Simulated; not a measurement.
## PtTe$_{2}$: single-point calculation

- system: PtTe$_{2}$ (3 atoms in the cell)
- method: DFT, PBE, dispersion d3bj, plane waves, PAW, no spin polarisation

The structure derives from an entry of the Crystallography Open Database.

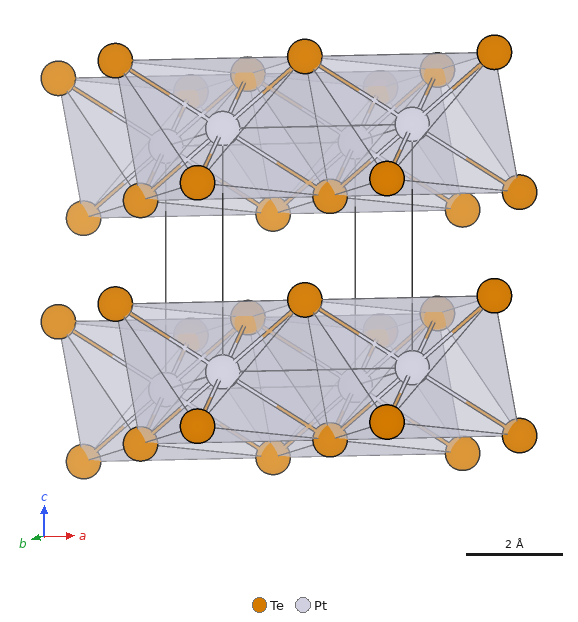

Fig. 1: The structure as given in the input (polyhedral view of the cell of the calculation, seen at an oblique angle; polyhedra are completed across the faces of the cell). An atom can appear more than once, as a periodic image.

The input
```yaml
crystal:
  lattice:
    - [4.05975607135, -2.916734964137e-11, 2.049095345743e-19]
    - [-2.02987803565, 3.515851890972, 5.598232593933e-19]
    - [2.658010210436e-19, 9.919829151814e-19, 5.105334682176]
  atoms:
    - { symbol: Te, position: [0.3333333333333, 0.6666666666667, 0.2657259877828] }
    - { symbol: Te, position: [0.6666666666667, 0.3333333333333, 0.7342740122172] }
    - { symbol: Pt, position: [1.084661897034e-34, 9.224625215857e-36, 0.0] }
basis:
  ecutwfc: "29.4 Ry"
  ecutrho_ratio: 4
kpoints:
  mp_grid: { grid: [10, 10, 8] }
hamiltonian:
  xc: pbe
  dispersion: d3bj
scf:
  occupations: { method: gaussian, width: 0.05 }
output:
  forces: true
  stress: true
  write_density: true
  write_potential: true
  elf: true
  volumetric_format: npy
```

Launched with:
```bash
dft run input.yaml --threads 4 --pin off --max-ram 8192MiB --backend cpu --events-out ev --progress --plain --runs-dir out
```

Log
```
Warning: basis.ecutwfc = 400.00737781602356 eV is below the records' recommended 420 eV, and the density's cutoff is lower with it unless basis.ecutrho_ratio is high enough to keep the records' density cutoff: compare with a run at a higher cutoff
Warning: basis.ecutrho_ratio = 4 (ecutrho = 1600.0295112640943 eV) is below the records' recommended 1680 eV
Engine: dft, aarch64-unknown-linux-gnu
Pseudopotentials: kind: paw
Pseudopotential: Te, paw, valence charge 16, recommended cutoff 420 eV (normal), Te.paw
Pseudopotential: Pt, paw, valence charge 18, recommended cutoff 420 eV (normal), Pt.paw
Functional definition: PBE
  parameter kappa = 0.804
  parameter beta = 0.06672455060314922
  exchange = pbe_x(kappa = kappa, mu = beta*pi^2/3)
  correlation = pbe_c(beta = beta)
Crystal: 3 atoms, lattice volume = 72.871 Å³
Basis set: ecut = 400.00737781602356 eV, 1349 PW (Γ), exchange–correlation on 54×54×72 points (8 copies of the dense FFT grid, shifted against one another)
Bands: 30, of which v1, the nominal top of the filled ones, is band 25 counted from 1 (24 counted from 0)
Symmetry: 12 space group operations
Space group: P-3m1 (ITA 164), of the structure as read, at distance tolerance 4.2e-5 Å
k-points: 94 of 800
Non-local potential: Te, projectors of the file, l = 0: 2, l = 1: 2, l = 2: 2, l = 3: 2
Non-local potential: Pt, projectors of the file, l = 0: 3, l = 1: 2, l = 2: 2, l = 3: 1
PAW form: soft (Blöchl's): semilocal exchange-correlation on the pseudo side does not see the compensation charge
PAW one-centre angular grid: Te, 590 points (default); XC on 64 Gauss nodes
PAW one-centre angular grid: Pt, 590 points (default); XC on 64 Gauss nodes
Initial density: superposition of atomic densities (neutral atoms: chi_scale 0, normalization atom), corrected by the library's trained network
Initial wavefunctions: pseudopotential atomic-orbital guess
Functional: x = pbe(κ = 0.804, μ = 0.2195149727645171), c = pbe(β = 0.06672455060314922)
SCF iter   1: F=—  HF=-26485.735693 eV  |F-HF|=—  |Δ(HF+E_count)|=         —  Δρ=3.15e-3  dr2=7.09e-3  ethr=1.77e-3  ⟨swp⟩=6.3  Hψ=12216  notcnv=0
preconditioner: auto → LDOS  [metal: Δε(μ)=0.015 eV  Ē_g=8.943 eV  σ=0.050 eV  W_gap=0.17  n_scr=22 (ndim 8)  ℏωp=20.4 eV  f_vac=0.011  D(μ)=2.15/eV (n_scr^D=20)  β→1.0]
SCF iter   2: F=—  HF=-26485.735812 eV  |F-HF|=—  |Δ(HF+E_count)|=   1.19e-4  Δρ=1.48e-3  dr2=2.92e-3  ethr=1.42e-5  ⟨swp⟩=2.0  Hψ=5937  notcnv=0  defer=81
preconditioner: auto → Kerker (q_TF=auto, 2.562 Å⁻¹)  [metal: Δε(μ)=0.030 eV  Ē_g=8.943 eV  σ=0.050 eV  W_gap=0.33  n_scr=22 (ndim 8)  ℏωp=20.4 eV  f_vac=0.009  D(μ)=2.08/eV (n_scr^D=20)  β→0.5]
SCF iter   3: F=—  HF=-26485.734951 eV  |F-HF|=—  |Δ(HF+E_count)|=   8.61e-4  Δρ=4.55e-4  dr2=9.66e-5  ethr=5.83e-6  ⟨swp⟩=2.0  Hψ=4706  notcnv=0  defer=81
SCF iter   4: F=—  HF=-26485.735001 eV  |F-HF|=—  |Δ(HF+E_count)|=   4.98e-5  Δρ=1.95e-4  dr2=1.55e-5  ethr=1.93e-7  ⟨swp⟩=3.0  Hψ=5062  notcnv=0  defer=81
SCF iter   5: F=—  HF=-26485.735022 eV  |F-HF|=—  |Δ(HF+E_count)|=   2.17e-5  Δρ=3.31e-5  dr2=1.13e-6  ethr=3.10e-8  ⟨swp⟩=2.0  Hψ=3772  notcnv=0  defer=81
SCF iter   6: F=—  HF=-26485.735023 eV  |F-HF|=—  |Δ(HF+E_count)|=   1.05e-6  Δρ=9.33e-6  dr2=1.16e-7  ethr=2.25e-9  ⟨swp⟩=2.0  Hψ=3767  notcnv=0  defer=81
SCF iter   7: F=-26485.735024 eV  HF=-26485.735024 eV  |F-HF|=1.54e-9  |Δ(HF+E_count)|=   6.18e-8  Δρ=3.76e-6  dr2=1.84e-8  ethr=2.00e-10  ⟨swp⟩=12.1  Hψ=19144  notcnv=0
SCF 1 converged in 7 iterations: F = -26485.735024 eV  dr2 = 1.84e-8
  greatest PAW one-centre occupation: 1.000 electrons in one spin orbital (limit 2), on the Pt atom at site 2 (counted from 0), in its partial waves of l = 0
```

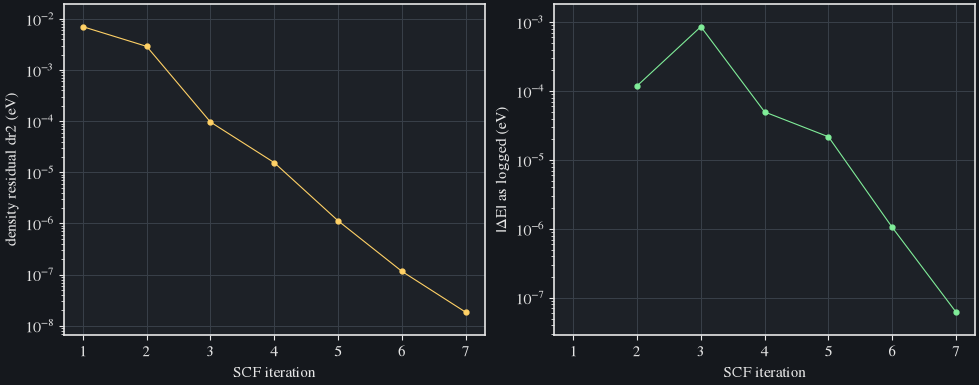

Fig. 2: Convergence of the self-consistent field: density residual dr2 and size of the energy change against the SCF iteration. The residual falls at every step.

```
SCF converged after 7 iterations
Free energy (F): -26485.735024 eV
Harris-Foulkes:  -26485.735024 eV  (|F-HF|=1.54e-9)
Internal energy: -26485.732395 eV  (E = F + TS)
E sigma→0 (E₀):  -26485.733709 eV
Entropy (-TS):   -0.002628 eV (-0.876 meV/atom)
Fermi energy:    13.871065 eV
--- Per-component energies (eV) ---
  E_band       = -691.145010
  E_kinetic    = 1001.326249
  E_local      = -4372.361724  (includes V_loc(G=0)·N_el)
  E_nonlocal   = -421.341881
  E_hartree    = 2331.950259
  E_xc         = -511.866909
  E_vxc        = -513.212067  (∫ρ·V_xc dr)
  E_paw        = -18779.281454  (= ΣΔE_a)
  E_vpaw       = -1049.457603  (= ΣTr[D̂ρ^β])
  E_aug_tail   = -0.000576  (compensation charges beyond the density's cutoff)
  E_ewald      = -5732.468501
  E_disp       = -1.687859  (pairwise vdW)
  E_smearing   = -0.002628  (= −TS)
  E_closure    = -0.000000  (closes the sum)
  Σ components = -26485.735024   (vs F -26485.735024, Δ=0.00e0)
--- Forces (eV/Å), atoms counted from 1 ---
  atom   1  Te     0.00000000    -0.00000000    -0.00338244
  atom   2  Te    -0.00000000     0.00000000     0.00338244
  atom   3  Pt    -0.00000000    -0.00000000     0.00000000
  max |Σ_I F_I| component: 5.78e-19 eV/Å
--- Stress (GPa, compression-positive) ---
       -0.358510      -0.000000      -0.000000
       -0.000000      -0.358510       0.000000
       -0.000000       0.000000      -0.233825
  P = ⅓ Tr σ = -0.3169 GPa (-3.169 kbar)
--- Band table (eV; the first three rows and the last of 94) ---
  k-point 0: bands = ["-85.1634", "-39.4255", "-39.4255", "-39.3385", "-23.6835", "-23.6835", "-23.6714", "-23.6646", "-23.6616", "-23.6616", "-23.6608", "-23.6608", "-23.6537", "-23.6537", "-0.1531", "3.4186", "7.1864", "8.2572", "8.2572", "10.2145", "10.2145", "11.2608", "13.4021", "13.4021", "14.6874", "14.6874", "15.4800", "16.5140", "18.0634", "19.8763"]
  k-point 1: bands = ["-85.1634", "-39.4255", "-39.4255", "-39.3385", "-23.6829", "-23.6829", "-23.6713", "-23.6647", "-23.6634", "-23.6634", "-23.6593", "-23.6593", "-23.6539", "-23.6539", "-0.0733", "3.1302", "7.5351", "8.2741", "8.2741", "10.2070", "10.2070", "11.2804", "13.2255", "13.2255", "14.9225", "14.9225", "15.0243", "16.6395", "18.4119", "19.7688"]
  k-point 2: bands = ["-85.1634", "-39.4255", "-39.4255", "-39.3386", "-23.6812", "-23.6812", "-23.6710", "-23.6659", "-23.6659", "-23.6648", "-23.6582", "-23.6582", "-23.6543", "-23.6543", "0.1630", "2.4946", "8.3158", "8.3158", "8.3242", "10.1904", "10.1904", "11.3434", "12.9090", "12.9090", "14.0693", "15.4097", "15.4097", "17.0665", "19.0134", "19.4725"]
  k-point 93: bands = ["-85.1634", "-39.4278", "-39.4273", "-39.3383", "-23.6764", "-23.6763", "-23.6742", "-23.6636", "-23.6608", "-23.6604", "-23.6595", "-23.6590", "-23.6582", "-23.6582", "2.1190", "2.2387", "7.6039", "7.7919", "8.4618", "9.4526", "9.8962", "10.2762", "10.4973", "11.1536", "11.3467", "16.4471", "16.4641", "19.5222", "20.2665", "20.9415"]
```

File rho_z.tsv
```
# z_ang	rho[e/angstrom^3]
# format = dft-planar-average/11
# lattice	4.059756071	-0.000000000	-0.000000000
# lattice	-2.029878036	3.515851891	-0.000000000
# lattice	0.000000000	0.000000000	5.105334682
# sites	3
# site	52	0.000000000	2.343901261	1.356620101
# site	52	2.029878036	1.171950630	3.748714581
# site	78	0.000000000	0.000000000	-0.000000000
0.000000	1.198863e0
0.141815	1.147033e0
0.283630	1.011145e0
0.425445	8.336373e-1
0.567259	6.663392e-1
0.709074	5.768592e-1
0.850889	6.182601e-1
0.992704	7.728391e-1
1.134519	9.580471e-1
1.276334	1.078831e0
1.418149	1.069945e0
1.559963	9.250972e-1
1.701778	6.980265e-1
1.843593	4.699289e-1
1.985408	3.044442e-1
2.127223	2.160809e-1
2.269038	1.757246e-1
2.410852	1.549892e-1
2.552667	1.478664e-1
2.694482	1.549892e-1
2.836297	1.757246e-1
2.978112	2.160809e-1
3.119927	3.044442e-1
3.261742	4.699289e-1
3.403556	6.980265e-1
3.545371	9.250972e-1
3.687186	1.069945e0
3.829001	1.078831e0
3.970816	9.580471e-1
4.112631	7.728391e-1
4.254446	6.182601e-1
4.396260	5.768592e-1
4.538075	6.663392e-1
4.679890	8.336373e-1
4.821705	1.011145e0
4.963520	1.147033e0
```

File v_z.tsv
```
# z_ang	v_es[eV]	v_tot[eV]
# format = dft-planar-average/11
# xc	pbe
# density_cutoff_ev	1600.0295112640943
# datasets	Te=:simpson_from_first_knot:soft	Pt=:simpson_from_first_knot:soft
# lattice	4.059756071	-0.000000000	-0.000000000
# lattice	-2.029878036	3.515851891	-0.000000000
# lattice	0.000000000	0.000000000	5.105334682
# sites	3
# site	52	0.000000000	2.343901261	1.356620101
# site	52	2.029878036	1.171950630	3.748714581
# site	78	0.000000000	0.000000000	-0.000000000
0.000000	2.453663e0	-1.040448e1
0.141815	2.685106e0	-1.011004e1
0.283630	3.252567e0	-9.362065e0
0.425445	3.955118e0	-8.391754e0
0.567259	4.999682e0	-7.042386e0
0.709074	6.645237e0	-5.146912e0
0.850889	8.727704e0	-2.907683e0
0.992704	1.081820e1	-6.955621e-1
1.134519	1.260484e1	1.224316e0
1.276334	1.380348e1	2.605285e0
1.418149	1.410247e1	3.155856e0
1.559963	1.354062e1	2.928138e0
1.701778	1.255781e1	2.370090e0
1.843593	1.174467e1	2.052423e0
1.985408	1.154789e1	2.366596e0
2.127223	1.211101e1	3.362212e0
2.269038	1.318927e1	4.750111e0
2.410852	1.416880e1	5.915913e0
2.552667	1.452516e1	6.333037e0
2.694482	1.416880e1	5.915913e0
2.836297	1.318927e1	4.750111e0
2.978112	1.211101e1	3.362212e0
3.119927	1.154789e1	2.366596e0
3.261742	1.174467e1	2.052423e0
3.403556	1.255781e1	2.370090e0
3.545371	1.354062e1	2.928138e0
3.687186	1.410247e1	3.155856e0
3.829001	1.380348e1	2.605285e0
3.970816	1.260484e1	1.224316e0
4.112631	1.081820e1	-6.955621e-1
4.254446	8.727704e0	-2.907683e0
4.396260	6.645237e0	-5.146912e0
4.538075	4.999682e0	-7.042386e0
4.679890	3.955118e0	-8.391754e0
4.821705	3.252567e0	-9.362065e0
4.963520	2.685106e0	-1.011004e1
```

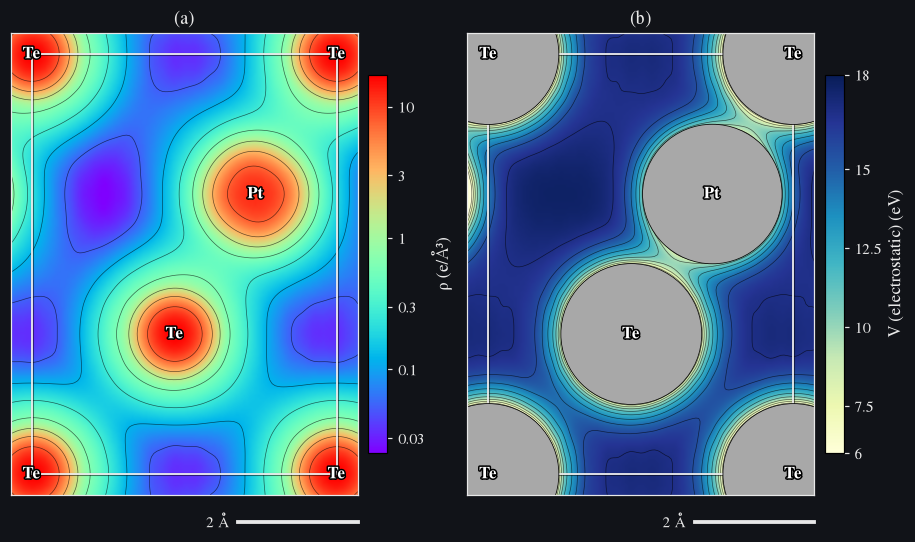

Fig. 3: (a) valence pseudo-density; (b) electrostatic potential (local pseudopotential plus Hartree) felt by an electron on the (110) plane of the conventional cell. Grey discs, where drawn, cover atomic cores. Atoms in the plane: Te and Pt. Te–Pt (2.71 Å): ρ is about 0.47 e/Å³ halfway. Away from the nuclei the density in this plane falls to 0.02 e/Å³ at its lowest. Outside the cores the potential energy rises away from the atoms and is highest about 2.4 Å from the nearest atoms; outside the discs it spans about 11 eV, and its zero is arbitrary. In a PAW calculation such maps are meaningful between the atoms, not at the nuclei.

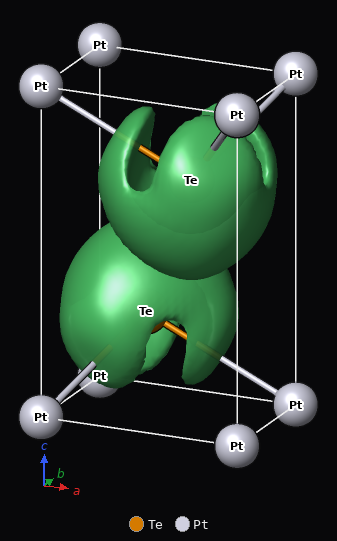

Fig. 4: Isosurface of the ELF at 0.5 (green), seen slightly off an axis. Only the valence region is drawn (cores and ρ < 0.01 e/Å³ removed). Sticks mark near contacts. The outline is the cell set on symmetry axes. Along the contacts the grid gives the following. Te–Pt (2.71 Å): the ELF is about 0.50 at the midpoint.

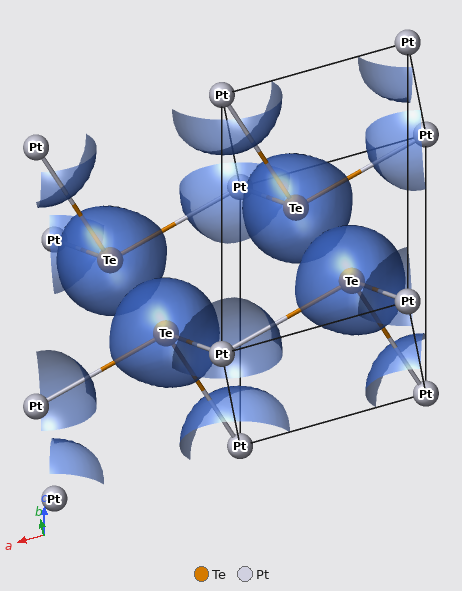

Fig. 5: Isosurface of the valence electron density at 0.6 e/Å³ (blue), seen at an oblique angle. Sticks mark near contacts. The outline is the cell set on symmetry axes. At this value the density breaks into separate islands; it holds about 75 % of the electrons treated as valence (semicore included). It is pinched off along the Te–Pt (2.71 Å) contacts. On the grid the lowest density along these lines, outside the cores, is 0.47 e/Å³ (Te–Pt, 2.71 Å).

Results in brief

| quantity | value |
| --- | --- |
| outcome | converged |
| space group (tolerance 0.01 Å) | P-3m1 (164) |
| electrons treated | 50 |
| free energy | −26485.7350 eV |
| Fermi energy | 13.871 eV |
| pressure | −0.32 GPa |
| largest force (length of the vector) | 0.003 eV/Å |
| hardware | 4 threads of Arm Neoverse V1, 24 GiB of memory available, shared host |
| wall time | 3.4 s (CPU time 13 s) |
| peak memory | 0.47 GiB |

Settings chosen away from the usual ones: basis.ecutwfc = "29.4 Ry", kpoints.mp_grid.grid = [10, 10, 8], hamiltonian.dispersion = "d3bj". Warnings of the run: the cutoff is below the recommended one. Spin–orbit coupling is left out, which matters for Pt.
